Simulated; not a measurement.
**Run report: EuPd2, single-point calculation (part 1 of 2)**

System: EuPd2 (Fd-3m, 6 atoms in the cell).
Method: DFT PBE+U, scalar-relativistic, plane waves, PAW, Ueff = 6 eV on Eu f, spin-polarised.

The structure derives from a Materials Project entry. Figures and captions count atoms from 1; the log counts them from 0 in places.

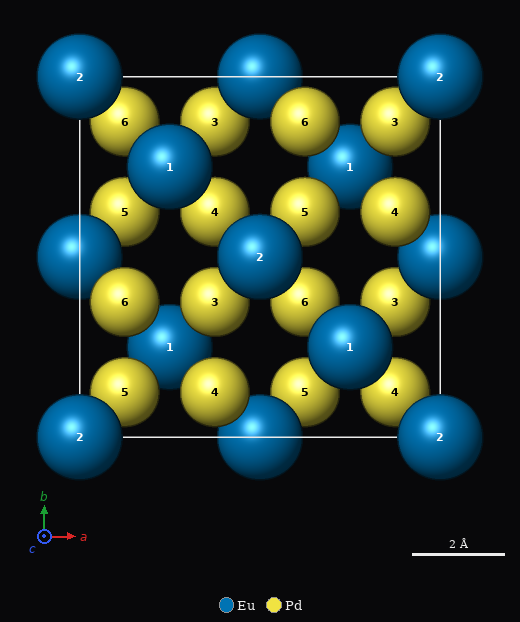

Figure 1. The structure (spheres-only view of the cell 4 times as large as that of the calculation, set on its symmetry axes, along the c axis; atoms are numbered from 1 in the order of the input).

### Input file
```yaml
crystal:
  lattice:
    - [0.0, 3.9367124048, 3.9367124048]
    - [3.9367124048, 0.0, 3.9367124048]
    - [3.9367124048, 3.9367124048, 0.0]
  atoms:
    - { symbol: Eu, position: [0.25, 0.25, 0.25], spin: 7.65 }
    - { symbol: Eu, position: [0.0, 0.0, 0.0], spin: 7.65 }
    - { symbol: Pd, position: [0.625, 0.625, 0.125] }
    - { symbol: Pd, position: [0.625, 0.125, 0.625] }
    - { symbol: Pd, position: [0.625, 0.625, 0.625] }
    - { symbol: Pd, position: [0.125, 0.625, 0.625] }
basis:
  ecutwfc: 420
  ecutrho_ratio: 4
kpoints:
  mp_grid: { grid: [4, 4, 4] }
hamiltonian:
  xc: pbe
  hubbard:
    sites:
      - { species: Eu, l: f, u_eff: 6.0, starting_ns: start.occupation_matrices }
    ns_hold: { iters: 6 }
scf:
  occupations: { method: gaussian, width: 0.05 }
  lower_state_search: "off"
output:
  forces: true
  stress: true
  eigenvalues: true
  populations: true
  hubbard: { sites: [{ species: Eu, l: f }] }
magnetization:
  spin_polarized: true
```

Run on 4 threads of Intel Xeon @ 2.70GHz, 189 GiB of memory available, shared host.

Command:
```bash
dft run input.yaml --threads 4 --pin off --max-ram 10240MiB --backend cpu --events-out ev --progress --plain --runs-dir out
```

### Log
```
Eu: projections on atomic orbitals take those of the free atom [Kr 4d10] 4f7 5s2 5p6 5d0 6s2, of charge +0.00 (hamiltonian.pseudopotentials.projection_atoms); the dataset's partial waves leave at most 1.0e-3 of an orbital's norm unspanned inside its sphere
Pd: projections on atomic orbitals take those of the free atom [Ar 3d10] 4s2 4p6 4d10, of charge +0.00 (hamiltonian.pseudopotentials.projection_atoms); the dataset's partial waves leave at most 1.0e-5 of an orbital's norm unspanned inside its sphere
hamiltonian.hubbard.sites[].starting_ns: atoms 0, 1 take their starting occupation matrices from start.occupation_matrices, whose run converged (SHA-256 )
Engine: dft, x86_64-unknown-linux-gnu
Pseudopotentials: kind: paw
Pseudopotential: Eu, paw, valence charge 17, recommended cutoff 420 eV (normal), Eu.paw
Pseudopotential: Pd, paw, valence charge 18, recommended cutoff 420 eV (normal), Pd.paw
Functional definition: PBE
  parameter kappa = 0.804
  parameter beta = 0.06672455060314922
  exchange = pbe_x(kappa = kappa, mu = beta*pi^2/3)
  correlation = pbe_c(beta = beta)
Crystal: 6 atoms, lattice volume = 122.020 Å³
Basis set: ecut = 420 eV, 2421 PW (Γ), exchange–correlation on 80×80×80 points (8 copies of the dense FFT grid, shifted against one another)
Bands: 73, of which v1, the nominal top of the filled ones, is band 53 counted from 1 (52 counted from 0)
Symmetry: 48 space group operations
Space group: Fd-3m (ITA 227), of the structure as read, at distance tolerance 5.0e-5 Å
Magnetic group: BNS 227.128 (UNI 1630), of the structure as read, at distance tolerance 5.0e-5 Å
k-points: 8 of 64
Non-local potential: Eu, projectors of the file, l = 0: 3, l = 1: 2, l = 2: 2, l = 3: 3
Non-local potential: Pd, projectors of the file, l = 0: 2, l = 1: 2, l = 2: 2, l = 3: 1
PAW form: soft (Blöchl's): semilocal exchange-correlation on the pseudo side does not see the compensation charge
PAW one-centre angular grid: Eu, 590 points (default); XC on 64 Gauss nodes
PAW one-centre angular grid: Pd, 590 points (default); XC on 64 Gauss nodes
Initial density: superposition of atomic densities (chi_scale 0.1, normalization cell)
Starting moments: Σ|m| = 15.3 μB on 2 of 6 sites
Initial wavefunctions: pseudopotential atomic-orbital guess
Functional: x = pbe(κ = 0.804, μ = 0.2195149727645171), c = pbe(β = 0.06672455060314922)
SCF iter   1: F=—  HF=-45439.717725 eV  |F-HF|=—  |Δ(HF+E_count)|=         —  Δρ=2.80e-1 (↑2.80e-1 ↓2.17e-1)  dr2=1.62e2  dr2_m=5.11e1  M=15.958 μB ∫|m|=17.502 μB  β_m=1.00  ethr=3.10e-3  ⟨swp⟩=5.9  Hψ=3862  notcnv=0  defer=1
preconditioner: auto → Kerker (q_TF=auto, 2.665 Å⁻¹)  [metal: Δε(μ)=0.044 eV  Ē_g=9.050 eV  σ=0.050 eV  W_gap=0.44  n_scr=50 (ndim 8)  ℏωp=28.1 eV  f_vac=0.000  D(μ)=8.00/eV (n_scr^D=64)]
spin=Collinear: Kerker preconditioning applied to the charge; magnetization (m = ρ↑ − ρ↓) channel mixes plain (no charge-response kernel on spin).
SCF iter   2: F=—  HF=-45413.603953 eV  |F-HF|=—  |Δ(HF+E_count)|=    2.61e1  Δρ=4.96e-2 (↑4.96e-2 ↓3.12e-2)  dr2=4.00e0  dr2_m=1.19e0  M=14.441 μB ∫|m|=15.294 μB  β_m=0.30  ethr=3.10e-3  ⟨swp⟩=3.8  Hψ=2931  notcnv=0  defer=124
preconditioner: auto → Resta (q_TF=auto, 2.665 Å⁻¹)  ε∞=9.0  [insulator: Δε(μ)=0.231 eV  Ē_g=9.935 eV  σ=0.050 eV  W_gap=0.58  n_scr=50 (ndim 8)  ℏωp=28.1 eV  f_vac=0.000  D(μ)=5.43/eV (n_scr^D=58)  ε∞_Penn≈9.0]
spin=Collinear: Resta preconditioning applied to the charge; magnetization (m = ρ↑ − ρ↓) channel mixes plain (no charge-response kernel on spin).
SCF iter   3: F=—  HF=-45420.559326 eV  |F-HF|=—  |Δ(HF+E_count)|=    6.96e0  Δρ=3.31e-2 (↑3.31e-2 ↓1.77e-2)  dr2=1.29e0  dr2_m=4.49e-1  M=14.385 μB ∫|m|=15.071 μB  β_m=0.30  ethr=3.10e-3  ⟨swp⟩=2.8  Hψ=1832  notcnv=0  defer=127
SCF iter   4: F=—  HF=-45424.217326 eV  |F-HF|=—  |Δ(HF+E_count)|=    3.66e0  Δρ=1.76e-2 (↑1.57e-2 ↓1.76e-2)  dr2=1.46e0  dr2_m=3.64e-2  M=14.037 μB ∫|m|=14.752 μB  β_m=0.30  ethr=1.21e-3  ⟨swp⟩=4.4  Hψ=3097  notcnv=0  defer=125
SCF iter   5: F=—  HF=-45426.151652 eV  |F-HF|=—  |Δ(HF+E_count)|=    1.93e0  Δρ=1.11e-2 (↑1.11e-2 ↓8.16e-3)  dr2=5.68e-2  dr2_m=9.23e-2  M=14.036 μB ∫|m|=14.888 μB  β_m=1.00  ethr=1.21e-3  ⟨swp⟩=3.4  Hψ=1974  notcnv=0  defer=125
SCF iter   6: F=—  HF=-45426.860467 eV  |F-HF|=—  |Δ(HF+E_count)|=   7.09e-1  Δρ=3.29e-3 (↑3.29e-3 ↓1.52e-3)  dr2=2.28e-2  dr2_m=1.70e-3  M=13.971 μB ∫|m|=14.843 μB  β_m=1.00  ethr=5.36e-5  ⟨swp⟩=2.4  Hψ=2363  notcnv=0  defer=127
SCF iter   7: F=—  HF=-45427.464651 eV  |F-HF|=—  |Δ(HF+E_count)|=   6.04e-1  Δρ=1.33e-3 (↑1.33e-3 ↓1.28e-3)  dr2=7.28e-3  dr2_m=5.25e-4  M=13.955 μB ∫|m|=14.800 μB  β_m=1.00  ethr=2.15e-5  ⟨swp⟩=3.4  Hψ=2166  notcnv=0  defer=127
Mixer restart at iter 7: flushing history
SCF iter   8: F=—  HF=-45427.751929 eV  |F-HF|=—  |Δ(HF+E_count)|=         —  Δρ=3.27e-3 (↑3.27e-3 ↓3.18e-4)  dr2=1.11e-2  dr2_m=3.00e-3  M=13.937 μB ∫|m|=14.797 μB  β_m=0.30  ethr=6.86e-6  ⟨swp⟩=3.2  Hψ=2107  notcnv=0  defer=127
SCF iter   9: F=—  HF=-45427.871083 eV  |F-HF|=—  |Δ(HF+E_count)|=   1.19e-1  Δρ=1.23e-3 (↑1.23e-3 ↓5.14e-4)  dr2=8.82e-4  dr2_m=7.21e-4  M=13.932 μB ∫|m|=14.808 μB  β_m=0.30  ethr=6.86e-6  ⟨swp⟩=2.6  Hψ=1992  notcnv=0  defer=127
SCF iter  10: F=—  HF=-45427.932653 eV  |F-HF|=—  |Δ(HF+E_count)|=   6.16e-2  Δρ=7.41e-4 (↑7.41e-4 ↓6.11e-4)  dr2=1.13e-4  dr2_m=4.78e-4  M=13.930 μB ∫|m|=14.810 μB  β_m=0.30  ethr=8.32e-7  ⟨swp⟩=2.6  Hψ=1955  notcnv=0  defer=127
Mixer restart at iter 10: flushing history
spin-set hold released at iteration 10 (site moments contracting): the magnetisation degrees of freedom join the quasi-Newton model from the next iteration; the mixer history was flushed
SCF iter  11: F=—  HF=-45427.963274 eV  |F-HF|=—  |Δ(HF+E_count)|=   3.06e-2  Δρ=6.40e-4 (↑6.40e-4 ↓6.06e-4)  dr2=5.23e-5  dr2_m=4.17e-4  M=13.928 μB ∫|m|=14.811 μB  β_m=0.65  ethr=1.06e-7  ⟨swp⟩=3.0  Hψ=1968  notcnv=0  defer=127
SCF iter  12: F=—  HF=-45427.994554 eV  |F-HF|=—  |Δ(HF+E_count)|=   3.13e-2  Δρ=3.42e-4 (↑3.42e-4 ↓2.43e-4)  dr2=1.87e-5  dr2_m=9.49e-5  M=13.921 μB ∫|m|=14.815 μB  β_m=0.82  ethr=4.94e-8  ⟨swp⟩=3.5  Hψ=2365  notcnv=0  defer=127
SCF iter  13: F=—  HF=-45427.994598 eV  |F-HF|=—  |Δ(HF+E_count)|=   4.38e-5  Δρ=1.24e-4 (↑1.24e-4 ↓7.47e-5)  dr2=3.31e-5  dr2_m=2.82e-6  M=13.920 μB ∫|m|=14.818 μB  β_m=0.72  ethr=1.76e-8  ⟨swp⟩=2.4  Hψ=1895  notcnv=0  defer=127
SCF iter  14: F=—  HF=-45427.994586 eV  |F-HF|=—  |Δ(HF+E_count)|=   1.25e-5  Δρ=4.30e-5 (↑4.30e-5 ↓3.96e-5)  dr2=3.20e-6  dr2_m=1.43e-6  M=13.920 μB ∫|m|=14.817 μB  β_m=0.72  ethr=1.76e-8  ⟨swp⟩=2.1  Hψ=1651  notcnv=0  defer=127
SCF iter  15: F=—  HF=-45427.994586 eV  |F-HF|=—  |Δ(HF+E_count)|=   2.57e-7  Δρ=3.38e-5 (↑3.38e-5 ↓1.08e-5)  dr2=1.46e-6  dr2_m=3.80e-7  M=13.919 μB ∫|m|=14.818 μB  β_m=0.57  ethr=3.01e-9  ⟨swp⟩=2.2  Hψ=1671  notcnv=0  defer=127
SCF iter  16: F=-45427.994586 eV  HF=-45427.994586 eV  |F-HF|=4.51e-10  |Δ(HF+E_count)|=   2.44e-7  Δρ=9.33e-6 (↑9.33e-6 ↓5.13e-6)  dr2=4.17e-8  dr2_m=5.38e-8  M=13.919 μB ∫|m|=14.818 μB  ethr=9.43e-11  ⟨swp⟩=13.1  Hψ=6677  notcnv=0
SCF 1 converged in 16 iterations: F = -45427.994586 eV  dr2 = 4.17e-8
  greatest PAW one-centre occupation: 1.001 electrons in one spin orbital (limit 2), on the Eu atom at site 1 (counted from 0), in its partial waves of l = 0
```

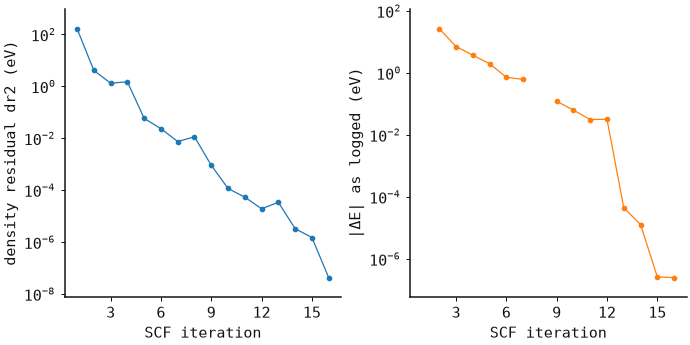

Figure 2. Convergence of the self-consistent field: density residual dr2 and size of the energy change against the SCF iteration. The residual falls almost steadily, with no more than small rises.

```
SCF converged after 16 iterations
Magnetization: 13.9195 μB (59.9597 up, 46.0403 down)
Absolute magnetization: 14.8185 μB (∫|ρ↑−ρ↓|, with the PAW one-centre terms)
Spin contamination: 0.2553 ħ² per cell (⟨S²⟩ above its minimum at these occupations)
Per-site moments (μB) at R_I (Å): [(6.954240418742964, 1.3464616640329905), (6.954240418742966, 1.3464616640329905), (-0.10949244206895327, 1.1482663652688034), (-0.10949244206895212, 1.1482663652688034), (-0.10949244206895221, 1.1482663652688034), (-0.10949244206895199, 1.1482663652688034)]
Free energy (F): -45427.994586 eV
Harris-Foulkes:  -45427.994586 eV  (|F-HF|=4.51e-10)
Internal energy: -45427.989858 eV  (E = F + TS)
E sigma→0 (E₀):  -45427.992222 eV
Entropy (-TS):   -0.004727 eV (-0.788 meV/atom)
Fermi energy:    15.910655 eV
--- Per-component energies (eV) ---
  E_band       = -687.879037
  E_kinetic    = 2763.660756
  E_local      = -12026.013976  (includes V_loc(G=0)·N_el)
  E_nonlocal   = 1824.578382
  E_hartree    = 4909.946643
  E_xc         = -1030.931501
  E_vxc        = -1254.491033  (∫ρ·V_xc dr)
  E_hubbard    = 0.286115  (on-site DFT+U / exact-exchange correction)
  E_vhub       = -41.310788  (the Hubbard potential's part of the band-sum identity)
  E_paw        = -27784.268689  (= ΣΔE_a)
  E_vpaw       = -1774.218283  (= ΣTr[D̂ρ^β])
  E_aug_tail   = 0.000801  (compensation charges beyond the density's cutoff)
  E_ewald      = -14085.248391
  E_smearing   = -0.004727  (= −TS)
  E_closure    = -0.000000  (closes the sum)
  Σ components = -45427.994586   (vs F -45427.994586, Δ=0.00e0)
--- Specified on-site occupations, and those of the state reported ---
  electrons in the specified blocks: 13.9590 specified, 13.9610 found
  site 0 (l=f) ↑: largest change of an orbital's occupation 0.0002; electrons 6.9648 specified, 6.9663 found; spectral distance 0.0006
  site 1 (l=f) ↑: largest change of an orbital's occupation 0.0002; electrons 6.9648 specified, 6.9663 found; spectral distance 0.0006
  site 0 (l=f) ↓: largest change of an orbital's occupation 0.0001; electrons 0.0147 specified, 0.0142 found; spectral distance 0.0002
  site 1 (l=f) ↓: largest change of an orbital's occupation 0.0001; electrons 0.0147 specified, 0.0142 found; spectral distance 0.0002
--- Forces (eV/Å), atoms counted from 1 ---
  atom   1  Eu     0.00000000    -0.00000000    -0.00000000
  atom   2  Eu     0.00000000     0.00000000     0.00000000
  atom   3  Pd     0.00000000    -0.00000000     0.00000000
  atom   4  Pd     0.00000000    -0.00000000    -0.00000000
  atom   5  Pd     0.00000000    -0.00000000    -0.00000000
  atom   6  Pd     0.00000000    -0.00000000     0.00000000
  max |Σ_I F_I| component: 5.78e-19 eV/Å
```

Run time: the PBE+U single point behind this (6 atoms in its input) took 6.2 s of wall time on 4 threads of Intel Xeon at 2.7 GHz. The machine was shared with other jobs. The program was a development build.
